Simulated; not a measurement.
## Run report: ZnO, single-point calculation

- system: ZnO (P6₃mc, 12 atoms in the cell)
- method: DFT, PBE, plane waves, PAW, no spin polarisation

The structure derives from a Materials Project entry.

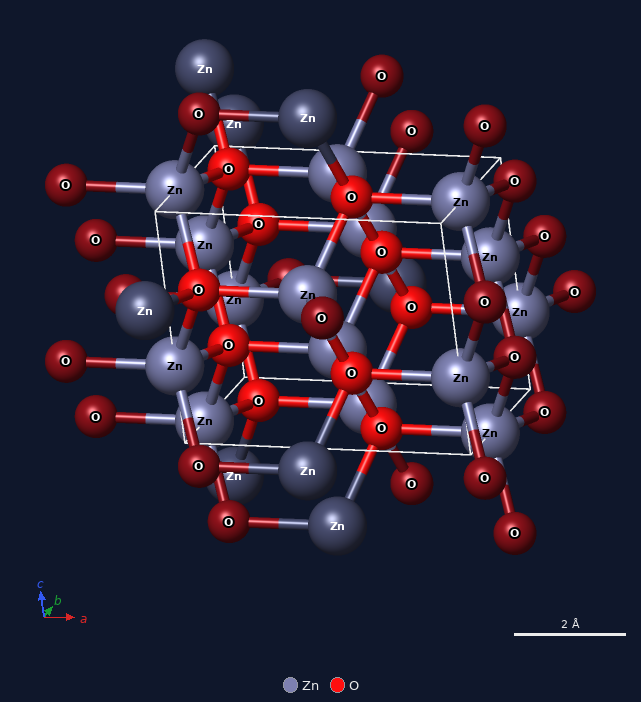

**Figure 1.** The structure (ball-and-stick view of the cell of the calculation, seen slightly off an axis; neighbours outside the cell are drawn fainter). Near neighbours in the crystal (not all of them lie inside the picture): Zn has 4 O at 2.00 to 2.01 Å; O has 4 Zn at 2.00 to 2.01 Å.

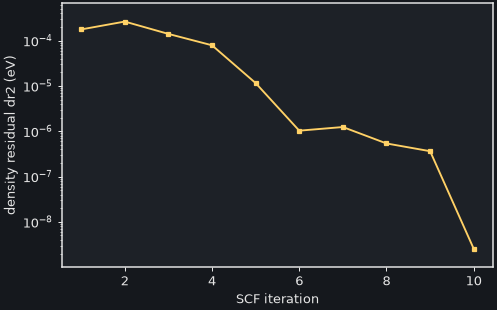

**Figure 2.** Convergence of the self-consistent field: density residual dr2 against the SCF iteration. The residual falls almost steadily, with no more than small rises.

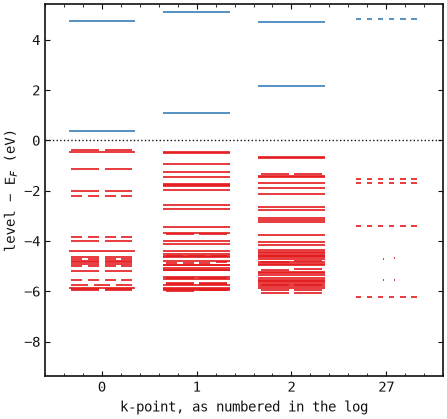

**Figure 3.** Kohn–Sham levels near the Fermi level (dotted) at the few k-points that the log prints; levels within 0.02 eV of each other stand side by side. Among these points the highest filled and lowest empty levels are 0.74 eV apart, which is the gap on the mesh.

These pictures come from the run below.

**The input**
```yaml
crystal:
  lattice:
    - [0.0, 0.0, -5.2932331839]
    - [-4.9190861763, -2.840035728, 0.0]
    - [1.0e-10, 5.6800714561, 0.0]
  atoms:
    - { symbol: Zn, position: [0.4993955893, 0.3333333333, 0.3333333333] }
    - { symbol: Zn, position: [0.4993955893, 0.6666666667, 1.0] }
    - { symbol: Zn, position: [0.4993955893, 1.0, 0.6666666667] }
    - { symbol: Zn, position: [0.9993955893, 0.6666666667, 0.6666666667] }
    - { symbol: Zn, position: [0.9993955893, 0.0, 0.3333333333] }
    - { symbol: Zn, position: [0.9993955893, 0.3333333333, 1.0] }
    - { symbol: O, position: [0.1202944107, 0.3333333333, 0.3333333333] }
    - { symbol: O, position: [0.1202944107, 0.6666666667, 1.0] }
    - { symbol: O, position: [0.1202944107, 1.0, 0.6666666667] }
    - { symbol: O, position: [0.6202944107, 0.6666666667, 0.6666666667] }
    - { symbol: O, position: [0.6202944107, 0.0, 0.3333333333] }
    - { symbol: O, position: [0.6202944107, 0.3333333333, 1.0] }
basis:
  ecutwfc: 420
kpoints:
  mp_grid: { grid: [6, 6, 6] }
hamiltonian:
  xc: pbe
scf:
  occupations: { method: gaussian, width: 0.1 }
  mixing: { algorithm: msr1, beta: 0.1 }
output:
  forces: true
  eigenvalues: true
  stress: true
```

Run as:
```bash
dft run input.yaml --threads 2 --pin off --max-ram 5120MiB --backend cpu --events-out ev --progress --plain --runs-dir out
```

**What the program printed**
```
Engine: dft, aarch64-unknown-linux-gnu
Pseudopotentials: kind: paw
Pseudopotential: Zn, paw, valence charge 12, recommended cutoff 420 eV (normal), Zn.paw
Pseudopotential: O, paw, valence charge 6, recommended cutoff 420 eV (normal), O.paw
Functional definition: PBE
  parameter kappa = 0.804
  parameter beta = 0.06672455060314922
  exchange = pbe_x(kappa = kappa, mu = beta*pi^2/3)
  correlation = pbe_c(beta = beta)
Crystal: 12 atoms, lattice volume = 147.897 Å³
Basis set: ecut = 420 eV, 2885 PW (Γ), exchange–correlation on 72×80×80 points (8 copies of the dense FFT grid, shifted against one another)
Bands: 66, of which v1, the nominal top of the filled ones, is band 54 counted from 1 (53 counted from 0)
Symmetry: 36 space group operations
Space group: P63mc (ITA 186), of the structure as read, at distance tolerance 5.3e-5 Å
k-points: 28 of 216 (time reversal used)
Non-local potential: Zn, projectors of the file, l = 0: 2, l = 1: 2, l = 2: 3, l = 3: 1
Non-local potential: O, projectors of the file, l = 0: 2, l = 1: 2, l = 2: 1
PAW form: soft (Blöchl's): semilocal exchange-correlation on the pseudo side does not see the compensation charge
PAW one-centre angular grid: Zn, 590 points (default); XC on 64 Gauss nodes
PAW one-centre angular grid: O, 110 points (default); XC on 64 Gauss nodes
Initial density: superposition of atomic densities (neutral atoms: chi_scale 0, normalization atom), corrected by the library's trained network
Initial wavefunctions: pseudopotential atomic-orbital guess
Functional: x = pbe(κ = 0.804, μ = 0.2195149727645171), c = pbe(β = 0.06672455060314922)
SCF iter   1: F=—  HF=-23321.073941 eV  |F-HF|=—  |Δ(HF+E_count)|=         —  Δρ=6.10e-4  dr2=1.77e-4  ethr=1.77e-3  ⟨swp⟩=5.7  Hψ=6537  notcnv=0  defer=18
preconditioner: auto → Resta (q_TF=auto, 2.589 Å⁻¹)  ε∞=7.5  [insulator: Δε(μ)=0.743 eV  Ē_g=12.422 eV  σ=0.100 eV  W_gap=1.00  n_scr=46 (ndim 8)  ℏωp=31.7 eV  f_vac=0.041  D(μ)=0.00/eV (n_scr^D=0)  ε∞_Penn≈7.5]
SCF iter   2: F=—  HF=-23321.077929 eV  |F-HF|=—  |Δ(HF+E_count)|=   3.99e-3  Δρ=6.30e-4  dr2=2.64e-4  ethr=1.64e-7  ⟨swp⟩=3.0  Hψ=4730  notcnv=0  defer=31
SCF iter   3: F=—  HF=-23321.078243 eV  |F-HF|=—  |Δ(HF+E_count)|=   3.14e-4  Δρ=4.93e-4  dr2=1.41e-4  ethr=1.64e-7  ⟨swp⟩=1.1  Hψ=1815  notcnv=0  defer=31
SCF iter   4: F=—  HF=-23321.078553 eV  |F-HF|=—  |Δ(HF+E_count)|=   3.10e-4  Δρ=3.67e-4  dr2=7.91e-5  ethr=1.31e-7  ⟨swp⟩=1.0  Hψ=1679  notcnv=0  defer=10
automatic band count: iteration 4 solves 63 bands in place of 66: the levels show a gap, and the empty bands left out lie too high to hold charge; the band table lists the bands solved (type scf.n_extra_bands for more)
SCF iter   5: F=—  HF=-23321.078922 eV  |F-HF|=—  |Δ(HF+E_count)|=   3.70e-4  Δρ=1.52e-4  dr2=1.16e-5  ethr=7.32e-8  ⟨swp⟩=2.1  Hψ=3099  notcnv=0  defer=10
SCF iter   6: F=—  HF=-23321.078999 eV  |F-HF|=—  |Δ(HF+E_count)|=   7.61e-5  Δρ=3.47e-5  dr2=1.03e-6  ethr=1.07e-8  ⟨swp⟩=2.0  Hψ=3191  notcnv=0  defer=10
SCF iter   7: F=—  HF=-23321.078999 eV  |F-HF|=—  |Δ(HF+E_count)|=   1.11e-7  Δρ=3.48e-5  dr2=1.24e-6  ethr=9.51e-10  ⟨swp⟩=2.0  Hψ=2950  notcnv=0  defer=10
SCF iter   8: F=—  HF=-23321.078999 eV  |F-HF|=—  |Δ(HF+E_count)|=   3.79e-8  Δρ=2.36e-5  dr2=5.38e-7  ethr=9.51e-10  ⟨swp⟩=2.5  Hψ=2989  notcnv=0  defer=10
SCF iter   9: F=—  HF=-23321.078999 eV  |F-HF|=—  |Δ(HF+E_count)|=   1.07e-7  Δρ=1.90e-5  dr2=3.63e-7  ethr=4.98e-10  ⟨swp⟩=1.0  Hψ=1679  notcnv=0  defer=10
SCF iter  10: F=-23321.078998 eV  HF=-23321.078998 eV  |F-HF|=1.60e-9  |Δ(HF+E_count)|=   1.46e-7  Δρ=1.46e-6  dr2=2.54e-9  ethr=9.26e-11  ⟨swp⟩=6.9  Hψ=8617  notcnv=0
SCF 1 converged in 10 iterations: F = -23321.078998 eV  dr2 = 2.54e-9
  greatest PAW one-centre occupation: 0.987 electrons in one spin orbital (limit 2), on the Zn atom at site 2 (counted from 0), in its partial waves of l = 2
SCF converged after 10 iterations
Free energy (F): -23321.078998 eV
Harris-Foulkes:  -23321.078998 eV  (|F-HF|=1.60e-9)
Internal energy: -23321.078998 eV  (E = F + TS)
E sigma→0 (E₀):  -23321.078998 eV
Fermi energy:    7.086401 eV
--- Per-component energies (eV) ---
  E_band       = 152.802580
  E_kinetic    = 1830.134179
  E_local      = -12167.756457  (includes V_loc(G=0)·N_el)
  E_nonlocal   = 4005.759220
  E_hartree    = 4995.702482
  E_xc         = -1257.908930
  E_vxc        = -866.897525  (∫ρ·V_xc dr)
  E_paw        = -11942.047096  (= ΣΔE_a)
  E_vpaw       = -2639.859200  (= ΣTr[D̂ρ^β])
  E_aug_tail   = 0.012480  (compensation charges beyond the density's cutoff)
  E_ewald      = -8784.974877
  E_smearing   = -0.000000  (= −TS)
  E_closure    = 0.000000  (closes the sum)
  Σ components = -23321.078998   (vs F -23321.078998, Δ=0.00e0)
--- Forces (eV/Å), atoms counted from 1 ---
  atom   1  Zn    -0.00000000    -0.00000000     0.00030451
  atom   2  Zn     0.00000000    -0.00000000     0.00030451
  atom   3  Zn    -0.00000000    -0.00000000     0.00030451
  atom   4  Zn     0.00000000     0.00000000     0.00030451
  atom   5  Zn     0.00000000     0.00000000     0.00030451
  atom   6  Zn    -0.00000000     0.00000000     0.00030451
  atom   7  O     -0.00000000     0.00000000    -0.00030076
  atom   8  O     -0.00000000     0.00000000    -0.00030076
  atom   9  O     -0.00000000     0.00000000    -0.00030076
  atom  10  O      0.00000000    -0.00000000    -0.00030076
  atom  11  O     -0.00000000    -0.00000000    -0.00030076
  atom  12  O      0.00000000    -0.00000000    -0.00030076
  max |Σ_I F_I| component: 2.25e-5 eV/Å
--- Stress (GPa, compression-positive) ---
        0.017808       0.000000       0.000000
        0.000000       0.017808       0.000000
        0.000000       0.000000       0.021272
  P = ⅓ Tr σ = 0.0190 GPa (0.190 kbar)
--- Band table (eV; the first three rows and the last of 28) ---
  k-point 0: bands = ["-11.0934", "-10.4242", "-10.3021", "-10.3021", "-10.3021", "-10.3021", "1.1348", "1.1348", "1.1640", "1.1640", "1.2035", "1.3426", "1.3457", "1.3457", "1.5188", "1.5188", "1.5188", "1.5188", "1.8829", "1.8829", "2.1031", "2.1031", "2.1031", "2.1031", "2.1788", "2.1788", "2.2384", "2.2384", "2.2962", "2.2962", "2.3585", "2.3585", "2.3585", "2.3585", "2.4304", "2.4304", "2.6973", "3.0890", "3.0890", "3.2378", "3.2378", "3.2378", "3.2378", "4.8724", "4.8724", "4.8724", "4.8724", "5.0624", "5.0624", "5.9593", "5.9593", "6.6302", "6.7095", "6.7095", "7.4537", "11.8240", "14.2104", "14.2104", "14.2104", "14.2104", "14.3832", "14.3832", "14.7863"]
  k-point 1: bands = ["-11.0458", "-10.4028", "-10.3955", "-10.3722", "-10.2608", "-10.2531", "1.1152", "1.1170", "1.1370", "1.1873", "1.2348", "1.3374", "1.3850", "1.3859", "1.4121", "1.4158", "1.5863", "1.6209", "1.6293", "1.6628", "1.9270", "1.9501", "1.9984", "2.1232", "2.1443", "2.2196", "2.2252", "2.2273", "2.2352", "2.2937", "2.4344", "2.4740", "2.4781", "2.4899", "2.5050", "2.5815", "2.6864", "2.9783", "3.0951", "3.3601", "3.3696", "3.4088", "3.6254", "4.3702", "4.5228", "5.1049", "5.2729", "5.3095", "5.3703", "5.6469", "5.8108", "6.1406", "6.5730", "6.6422", "8.1567", "12.1988", "13.1132", "13.4073", "14.3075", "14.3366", "14.3582", "14.7901", "14.8808"]
  k-point 2: bands = ["-10.9146", "-10.5461", "-10.4317", "-10.3484", "-10.2502", "-10.2476", "1.0303", "1.0339", "1.1390", "1.1557", "1.2127", "1.2975", "1.3279", "1.3470", "1.3889", "1.4552", "1.5045", "1.5504", "1.6156", "1.7380", "1.8172", "1.8433", "1.9433", "1.9594", "2.1245", "2.1765", "2.2337", "2.2627", "2.2755", "2.3553", "2.4424", "2.4752", "2.4971", "2.5367", "2.6088", "2.6598", "2.7140", "2.9346", "3.0418", "3.3222", "3.8539", "3.9061", "3.9979", "4.3303", "4.4282", "4.9564", "5.1799", "5.3734", "5.6439", "5.6664", "5.7328", "5.7451", "6.3987", "6.4283", "9.2358", "11.7743", "12.6675", "13.0744", "13.8398", "14.2731", "14.2877", "14.8076", "15.0255"]
  k-point 27: bands = ["-10.4542", "-10.4542", "-10.4542", "-10.4542", "-10.4542", "-10.4542", "0.8389", "0.8389", "0.8389", "0.8389", "0.8389", "0.8389", "1.5257", "1.5257", "1.5257", "1.5257", "1.5257", "1.5257", "1.5328", "1.5328", "1.5328", "1.5328", "1.5328", "1.5328", "2.3773", "2.3773", "2.3773", "2.3773", "2.3773", "2.3773", "2.3933", "2.3933", "2.3933", "2.3933", "2.3933", "2.3933", "3.6973", "3.6973", "3.6973", "3.6973", "3.6973", "3.6973", "5.3710", "5.3710", "5.3710", "5.3710", "5.3710", "5.3710", "5.5613", "5.5613", "5.5613", "5.5613", "5.5613", "5.5613", "11.9030", "11.9030", "11.9030", "11.9030", "11.9030", "11.9030", "15.4830", "15.4830", "15.4830"]
```

**Results in brief**

```json
{"quantity": "outcome", "value": "converged"}
{"quantity": "space group (tolerance 0.01 Å)", "value": "P6₃mc (186)"}
{"quantity": "electrons treated", "value": "108"}
{"quantity": "free energy", "value": "−23321.0790 eV"}
{"quantity": "Fermi energy", "value": "7.086 eV"}
{"quantity": "gap on the k-point mesh", "value": "0.74 eV"}
{"quantity": "pressure", "value": "0.02 GPa"}
{"quantity": "largest force (length of the vector)", "value": "under 0.001 eV/Å"}
{"quantity": "hardware", "value": "2 threads of Arm Neoverse V1, 24 GiB of memory available, shared host"}
{"quantity": "wall time", "value": "18 s (CPU time 35 s)"}
{"quantity": "peak memory", "value": "0.49 GiB"}
```

**Notes**

Settings chosen away from the usual ones: scf.mixing.algorithm set to msr1; scf.mixing.beta set to 0.1.
